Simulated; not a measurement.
# Glassy Al2O3 (200 atoms): geometry optimisation

How does glassy Al2O3 (200 atoms) relax, and what do bonds, charges and levels look like afterwards?

Method: Kohn-Sham DFT, PBE, PAW (set soft_2), plane waves.

Measured values to set the calculation against. The mean number of oxygen atoms around aluminium in anodized alumina glass was determined from the peak areas of a solid-state aluminium NMR spectrum (“Structure of alumina glass”, 2022, PMC8752723): number of O about Al 4.73.

## Step 1: Starting point

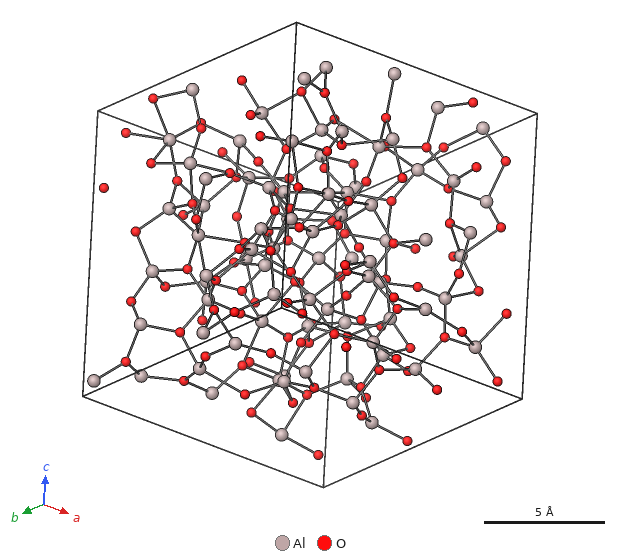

The starting structure, seen from a free direction (aluminium light grey, oxygen red). Bonds to atoms that aren't drawn are left out. Some periodic images of atoms are drawn too.

The cell holds 200 atoms: 80 Al and 120 O. Its edges and angles: a = 13.046 Å, b = 13.046 Å, c = 13.046 Å, α = 90.0°, β = 90.0°, γ = 90.0°. 200 atoms (80 Al, 120 O) placed at random at 3.05 g/cm³, melted at 4500 K for 20 ps at fixed volume with the Morse and Coulomb pair potential with partial charges (Pedone, Malavasi, Menziani, Cormack and Segre, J. Phys. Chem. B 110, 11780 (2006)). Quenched from 4500 K to 300 K at 20 K/ps and fixed volume, held 5 ps. The starting density is a measured one.

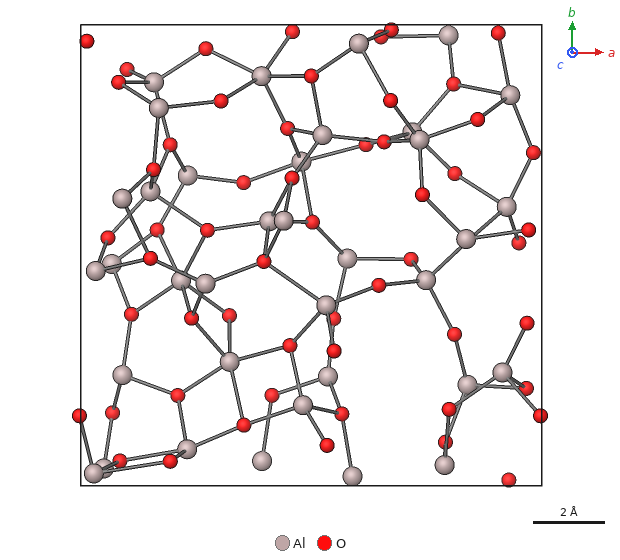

A slice 6 Å thick through the middle of the cell. Bonds to atoms that aren't drawn are left out.

Before any run, some limits are plain. The quench rate of 20 K/ps is many orders above laboratory rates, so the cell is likely richer in defects and strain than a real sample. The network of bonds at the start is that of the classical potential that made the cell. The Brillouin zone is sampled at Γ only, in a cell whose shortest periodic width is 13 Å.

## Step 2: Single point at the start

The forces at the start show how far the geometry lies from a minimum of this functional.

The input, input.yaml:

```yaml
crystal:
  lattice:
    - [13.0461, 0.0, 0.0]
    - [0.0, 13.0461, 0.0]
    - [0.0, 0.0, 13.0461]
  atoms:
    - { symbol: Al, position: [0.15106, 0.63887, 0.5013] }
    - { symbol: Al, position: [0.39314, 0.05399, 0.30437] }
    - { symbol: Al, position: [0.7885, 0.14445, 0.74112] }
    - { symbol: Al, position: [0.4402, 0.57524, 0.72538] }
    [... 190 atom lines left out ...]
    - { symbol: O, position: [0.45503, 0.29627, 0.14516] }
    - { symbol: O, position: [0.67042, 0.36148, 0.89113] }
    - { symbol: O, position: [0.63496, 0.6194, 0.88427] }
    - { symbol: O, position: [0.39713, 0.4869, 0.6265] }
    - { symbol: O, position: [0.86113, 0.26152, 0.77457] }
    - { symbol: O, position: [0.08492, 0.05415, 0.46565] }
kpoints:
  mp_grid: { grid: [1, 1, 1] }
hamiltonian:
  xc: pbe
scf:
  occupations: { method: fixed }
output:
  forces: true
  stress: true
  populations: true
  dos:
    method: { smearing: { sigma: 0.15 } }
    de: 0.1
    projected: { site_lists: { Al: [Al], O: [O] } }
  eigenvalues: true
```

Launch:

```bash
$ dft run input.yaml --threads 4 --pin off --max-ram 8192MiB --backend cpu --events-out ev --progress --plain --runs-dir out
```

The job ended after 85 s (4 threads of Arm Neoverse V2, shared host; peak memory 3.6 GiB).

The run gave:

| Property | Result |
| --- | --- |
| free energy | -111351.8850 eV |
| free energy per atom | -556.7594 eV/atom |
| SCF cycles | 9 |
| pressure | 4.017 GPa |
| r.m.s. force component | 0.945 eV/Å |
| longest force | 4.682 eV/Å |
| Fermi energy | 5.336 eV |
| gap (highest filled to lowest empty level) | 3.221 eV |
| spilling of the projection | 0.008385 |

The r.m.s. force component of 0.94 eV/Å and the pressure of 4.0 GPa set the starting point.

Neighbours are counted within 2.43 Å (O-Al).

Length of the force by element and coordination:

```csv
element,coordination,atoms,mean length of the force (eV/Å),spread,least,most
Al,all,80,1.62,0.624,0.277,3.63
Al,4,55,1.75,0.625,0.277,3.63
Al,5,19,1.35,0.544,0.461,2.31
Al,6,6,1.24,0.414,0.402,1.63
O,all,120,1.38,0.747,0.265,4.68
O,2,17,1.78,1.00,0.530,4.68
O,3,95,1.32,0.667,0.265,3.69
O,4,8,1.29,0.736,0.499,2.89
```

## Step 3: Relaxation

With the cell held, the atoms are moved downhill towards a nearby minimum.

input.yaml, the sections that differ from step 2:

```yaml
output:
  forces: true
relax:
  f_tol: 0.05
  max_steps: 200
# crystal, kpoints, hamiltonian, scf: as in step 2
```

The job ended after 5.8 min (4 threads; peak memory 3.2 GiB; 23 min of CPU time).

The steps of the relaxation:

```csv
step,energy less that of the first step (eV),largest force component (eV/Å)
1,0.0000,4.5850
2,-6.5322,2.4911
3,-10.9297,0.8525
4,-11.7768,0.2928
5,-12.0224,0.0710
6,-12.0792,0.1393
7,-12.1405,0.2640
8,-12.2047,0.6654
9,-12.3439,0.1539
10,-12.3701,0.0476
```

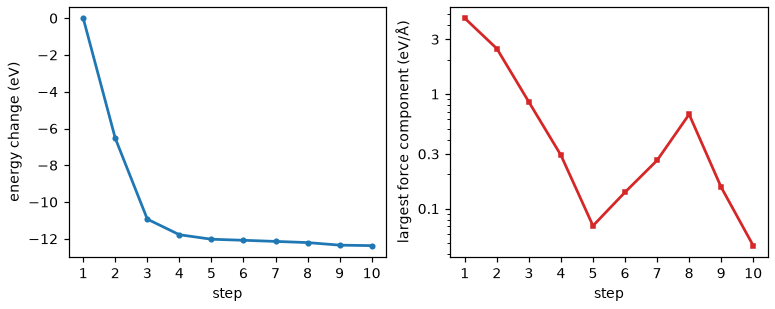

Energy and largest force along the relaxation.

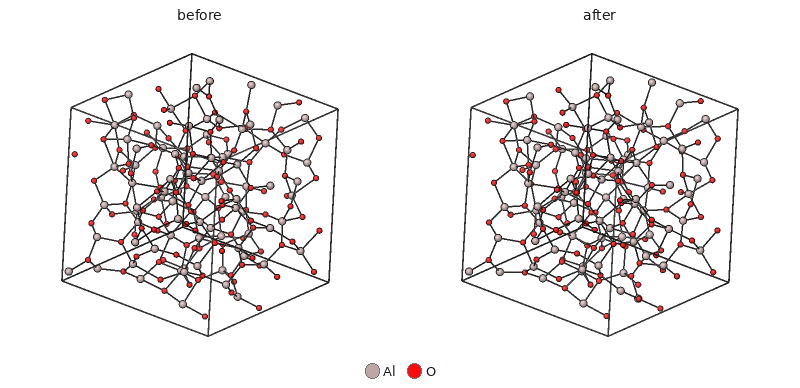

The structure before and after the relaxation, drawn at the same scale. Bonds to atoms that aren't drawn are left out.

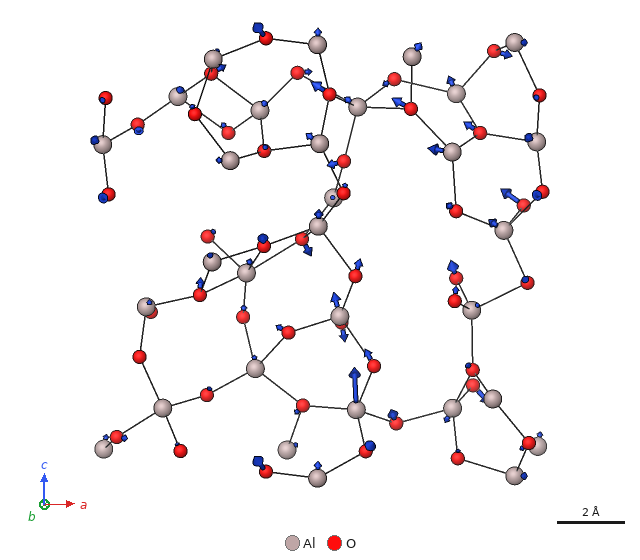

Displacements in the relaxation, exaggerated; the longest in the cell stands for 0.87 Å. Drawn is a slice 4 Å thick, seen along the normal of the ac plane. Bonds to atoms that aren't drawn are left out.

The atoms that moved most (Å):

```csv
atom,dx,dy,dz,length
Al78,0.007,0.567,0.660,0.870
O162,0.313,-0.441,-0.505,0.740
Al68,-0.161,0.356,-0.397,0.557
O151,-0.209,-0.363,0.276,0.501
O152,-0.353,0.253,0.246,0.499
O197,0.035,-0.443,0.131,0.463
O172,0.151,-0.294,-0.265,0.424
O145,0.256,-0.059,-0.283,0.386
```

The relaxation changed the energy by -61.9 meV/atom, and atoms moved by 0.20 Å r.m.s., 0.87 Å at most.

## Step 4: Distances and neighbours after relaxation

Bonds before and after, by the cutoffs listed below:

```csv
pair,bonds before,bonds after,mean before (Å),mean after (Å),spread before (Å),spread after (Å)
O-Al,350,357,1.832,1.843,0.128,0.100
```

Density 3.05 g/cm³, 11.10 Å³ an atom.

g(r), total and by pair (bins of 0.2 Å):

```csv
r (Å),total,O-O,O-Al,Al-Al
1.60,0.14,0.00,0.29,0.00
1.80,3.74,0.00,7.79,0.00
2.00,0.69,0.00,1.43,0.00
2.20,0.09,0.00,0.20,0.00
2.40,0.19,0.37,0.11,0.00
2.60,0.78,1.77,0.17,0.36
2.80,1.50,3.35,0.20,1.23
3.00,1.38,2.26,0.42,2.25
3.20,1.19,1.07,0.66,3.04
3.40,0.88,0.57,0.85,1.64
3.60,0.88,0.47,1.25,0.69
3.80,0.89,0.63,1.19,0.57
4.00,0.98,0.52,1.49,0.52
4.20,1.05,0.62,1.51,0.62
4.40,1.10,0.75,1.52,0.64
4.60,1.12,0.99,1.31,0.84
4.80,0.95,1.20,0.76,0.94
5.00,0.96,1.30,0.62,1.23
5.20,1.00,1.44,0.60,1.20
5.40,1.04,1.39,0.73,1.17
5.60,0.99,1.18,0.78,1.26
5.80,0.99,0.88,0.99,1.23
6.00,0.96,0.85,1.01,1.05
6.20,0.95,0.70,1.16,0.90
6.40,0.97,0.71,1.25,0.75
```

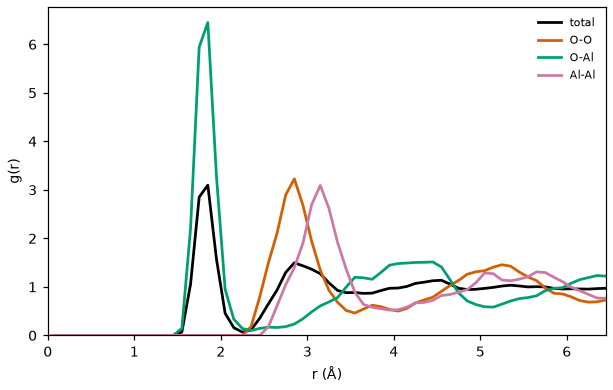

Pair distribution functions, lightly smoothed.

Bonds by pair of elements; cutoffs follow the first minimum of g(r), held within bounds set by covalent radii, and pairs that aren't listed don't count as bonded:

```csv
pair A-B,cutoff (Å),bonds,mean length (Å),spread (Å),shortest (Å),B about A,A about B
O-Al,2.33,357,1.84,0.1,1.67,2.98,4.46
```

How many atoms have how many bonded neighbours:

```csv
element,mean,2,3,4,5,6
Al,4.46,0,0,49,25,6
O,2.98,10,103,7,0,0
```

Bond angles (no mean is given where the spread exceeds 20°):

```csv
angle,count,mean (°),spread (°)
O-Al-O,634,-,-
Al-O-Al,361,118,16.9
```

Oxygen atoms by the number of network formers (Si, P, Ge, B, Al, As, Ga) bound to them:

```csv
network formers bound to O,O atoms,per cent
0,0,0
1,0,0
2,10,8.3
3,103,85.8
4,7,5.8
```

Network units: each former by its oxygen neighbours and how many of them bridge to another former:

```csv
former,O neighbours,bridging O,atoms
Al,4,4,49
Al,5,5,25
Al,6,6,6
```

Bond length by coordination (bonds to H left out):

```csv
element,coordination,atoms,mean bond length (Å)
Al,4,49,1.79
Al,5,25,1.89
Al,6,6,1.96
O,2,10,1.72
O,3,103,1.84
O,4,7,1.96
```

Rings of the network by King's shortest-path rule, up to 12 atoms, one path for each pair of neighbours; H, halogens, alkali and alkaline-earth atoms are left out, and the last column divides by all other atoms, bonded or not:

```csv
ring size (atoms),rings,per network atom
4,40,0.2
6,108,0.54
8,173,0.865
10,43,0.215
```

For some of the pairs, g(r) has its first main peak near 2.8 Å (O-O), 1.8 Å (O-Al) and 3.2 Å (Al-Al). Counting bonds as in the table, 61 % of Al atoms have 4 and 86 % of O atoms have 3 bonded neighbours. 8 % of the oxygens bridge two formers (Al) and 0 % are non-bridging; 86 % join three; 6 % join four. The commonest Al unit has 4 oxygens, 4 of them shared with other formers (49 of 80 atoms). Bonds at O atoms with 2 neighbours average 1.72 Å, against 1.96 Å at those with 4. Rings of 8 atoms are the most common (48 % of those counted); sizes run from 4 to 10.

## Step 5: Single point at the relaxed geometry

One more single point at the end of the walk gives the fuller output and checks the residual forces.

The input, input.yaml:

```yaml
crystal:
  lattice:
    - [13.0461, 0.0, 0.0]
    - [0.0, 13.0461, 0.0]
    - [0.0, 0.0, 13.0461]
  atoms:
    - { symbol: Al, position: [0.13178, 0.64819, 0.49502] }
    - { symbol: Al, position: [0.38973, 0.05416, 0.30315] }
    - { symbol: Al, position: [0.76403, 0.15694, 0.74423] }
    - { symbol: Al, position: [0.45055, 0.57272, 0.71781] }
    [... 190 atom lines left out ...]
    - { symbol: O, position: [0.44955, 0.29892, 0.13895] }
    - { symbol: O, position: [0.66107, 0.36521, 0.88589] }
    - { symbol: O, position: [0.63766, 0.58547, 0.89428] }
    - { symbol: O, position: [0.3999, 0.47991, 0.62146] }
    - { symbol: O, position: [0.844, 0.261, 0.78622] }
    - { symbol: O, position: [0.08873, 0.05619, 0.46019] }
kpoints:
  mp_grid: { grid: [1, 1, 1] }
hamiltonian:
  xc: pbe
scf:
  occupations: { method: fixed }
output:
  forces: true
  stress: true
  populations: true
  dos:
    method: { smearing: { sigma: 0.08 } }
    de: 0.1
    projected: { site_lists: { Al: [Al], O: [O] } }
  eigenvalues: true
  write_density: true
  write_potential: true
  volumetric_format: npy
```

Run time: 86 s. Hardware: 4 threads; peak memory 3.6 GiB.

Read from the output:

| Item | Value |
| --- | --- |
| free energy | -111364.2551 eV |
| free energy per atom | -556.8213 eV/atom |
| SCF cycles | 9 |
| pressure | 0.371 GPa |
| r.m.s. force component | 0.0092 eV/Å |
| longest force | 0.05392 eV/Å |
| Fermi energy | 5.496 eV |
| gap (highest filled to lowest empty level) | 3.084 eV |
| spilling of the projection | 0.00833 |

Löwdin charges by element and coordination (they lack the spilled electrons, 0.040 e an atom on average):

```csv
element,coordination,atoms,mean charge (e),spread,least,most
Al,all,80,1.35,0.0292,1.28,1.40
Al,4,49,1.37,0.0167,1.32,1.40
Al,5,25,1.33,0.0155,1.30,1.36
Al,6,6,1.29,0.0103,1.28,1.31
O,all,120,-0.832,0.0155,-0.878,-0.788
O,2,10,-0.860,0.0174,-0.878,-0.826
O,3,103,-0.831,0.0113,-0.857,-0.799
O,4,7,-0.809,0.0114,-0.825,-0.788
```

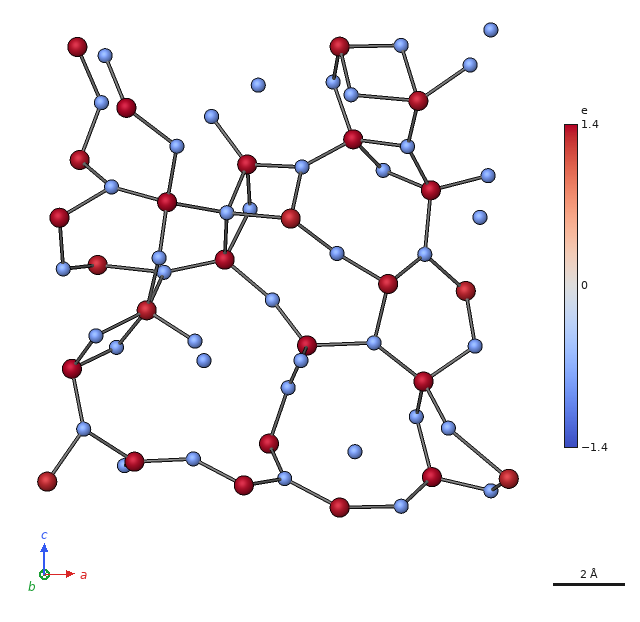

Atoms coloured by Löwdin charge. Drawn is a slice 4 Å thick, seen along the normal of the ac plane. Bonds to atoms that aren't drawn are left out.

Density of states as counts of states in windows of 1 eV (from the Fermi level), total and the larger projections:

```csv
from (eV),to (eV),total,O p,Al p,O s
-18,-17,104.7,0.4,16.8,84.4
-17,-16,34.5,0.1,4.4,28.8
-16,-15,2.0,0.0,0.3,1.6
-15,-8,0.0,0.0,0.0,0.0
-8,-7,11.8,8.8,0.7,0.2
-7,-6,75.0,56.2,5.7,1.6
-6,-5,83.6,64.5,10.5,2.0
-5,-4,114.8,93.6,14.6,2.2
-4,-3,131.3,114.8,11.6,1.7
-3,-2,139.0,128.7,6.3,1.3
-2,-1,124.0,118.1,3.2,0.7
-1,0,39.6,38.0,0.8,0.2
0,1,0.9,0.9,0.0,0.0
1,2,0.0,0.0,0.0,0.0
2,3,0.2,0.0,0.0,0.0
3,4,1.8,0.0,0.1,0.5
4,5,11.9,1.7,3.7,2.7
```

The curve was stored every 0.100 eV, coarse against its broadening of 0.08 eV, so these counts are rough.

With fixed occupations the program's Fermi level is the highest filled level; weight inside the gap is the broadening of levels at its edges.

Between -20 and -18 eV lie 99 more states.

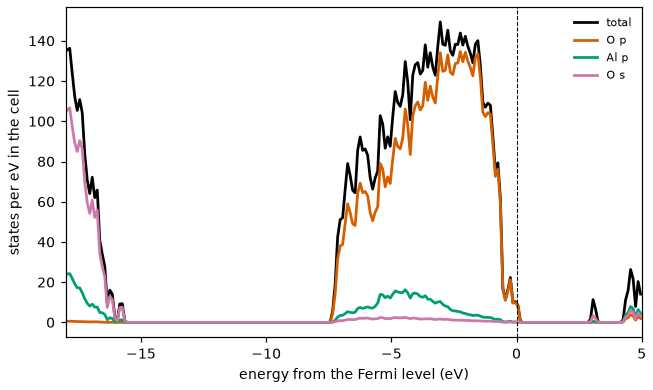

Total and projected density of states, with the broadening of the input.

The levels nearest the highest filled one (over half full), pooled over k-points and spins:

```csv
level less the highest filled one (eV),occupation
-0.645,2
-0.600,2
-0.405,2
-0.276,2
-0.209,2
0,2
3.08,0
4.39,0
4.52,0
4.59,0
4.65,0
4.85,0
```

Mean Löwdin charges: Al +1.35, O -0.83 e (they miss 0.83 % of the electrons, so they add up to more than the cell's charge).

## Step 6: Summary of results

```yaml
energy_change_in_the_relaxation: -61.85 meV/atom
r_m_s_displacement: 0.204 Å
largest_displacement: 0.87 Å
free_energy_per_atom: -556.8213 eV/atom
pressure: 0.371 GPa
r_m_s_force_component: 0.0092 eV/Å
spacing_of_highest_filled_and_lowest_empty_level: 3.084 eV
wall_time_of_the_3_dft_runs: 8.6 min
```

What this shows: Relaxation lowers the energy by 61.9 meV/atom and moves atoms by 0.20 Å r.m.s.; the r.m.s. force component goes from 0.94 to 0.0092 eV/Å, the pressure goes from 4.0 to 0.37 GPa, and the gap from 3.22 to 3.08 eV. By the final cutoffs 2 of 350 bonded pairs parted and 9 joined. From the first step to the last the energy fell by 12.370 eV, and the largest move was 0.87 Å (Al78). The O-Al bonds go from 1.832 Å (spread 0.128) to 1.843 Å (spread 0.100), and their number from 350 to 357. Counting bonds as in the table, 61 % of Al atoms have 4 and 86 % of O atoms have 3 bonded neighbours. 8 % of the oxygens bridge two formers (Al) and 0 % are non-bridging; 86 % join three; 6 % join four. Between filled and empty levels lie 3.08 eV (at Γ alone); a semilocal functional tends to put such gaps too low. In a disordered cell it changes from sample to sample, and tail or defect levels can set it.

Caveats: The starting topology of bonds comes from the classical model; in DFT 2 of its 350 bonded pairs passed out of the cutoffs and 9 came within them.

Calculation beside experiment:

```csv
quantity,measured,this cell,difference,method of the measurement
number of O about Al,4.73,4.46,-5.6 %,27Al MAS NMR
```

The cell differs from the measured neighbour counts by up to 5.6 %. The network comes from the model that made the cell; in DFT 2 of its 350 bonded pairs passed out of the cutoffs and 9 came within them. Our coordination numbers hang on a cutoff, and experiments count neighbours in their own ways.

[Logs are printed without paths, hosts, clocks, repeated set-up lines and the standing remarks that a program may print on its own settings, such as how far it seeks lower states.]

[Hosts, paths, dates, database ids (printed as entryN), source tags and the programs' standing remarks are cut or masked in the printed files.]
